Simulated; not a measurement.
# Neighbours in Ti, shell by shell

Ti, cubic, space group Fm3̄m (No. 225), with a = 4.056 Å. This is the relaxed structure, by PBEsol.

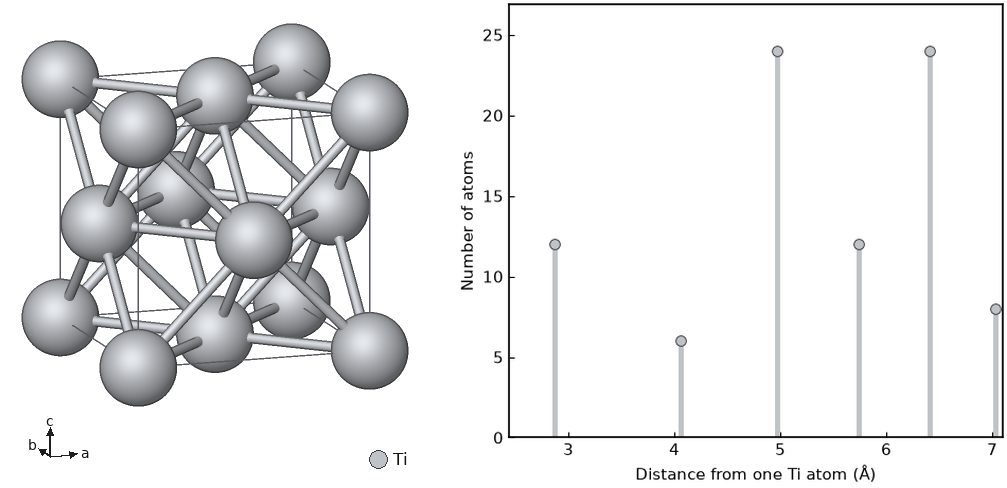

Counting outward from one Ti, the atoms come in shells: 12 Ti at 2.87 Å, 6 Ti at 4.06 Å, 24 Ti at 4.97 Å and 12 Ti at 5.74 Å. Twelve nearest neighbours, six at √2 and 24 at √3 times their distance mark a face-centred cubic lattice. These are the distances at which a pair distribution function of the crystal peaks.

| distance (Å) | element | atoms |
| --- | --- | --- |
| 2.868 | Ti | 12 |
| 4.056 | Ti | 6 |
| 4.968 | Ti | 24 |
| 5.736 | Ti | 12 |
| 6.413 | Ti | 24 |
| 7.025 | Ti | 8 |

This is not the usual form of Ti, which has the space group P6₃/mmc.

Run time: 1.8 s on 4 threads of Arm Neoverse V1, shared host (cell relaxation, PBEsol, Ti, 1 atom, k-mesh 16×16×16, cutoff 420 eV).
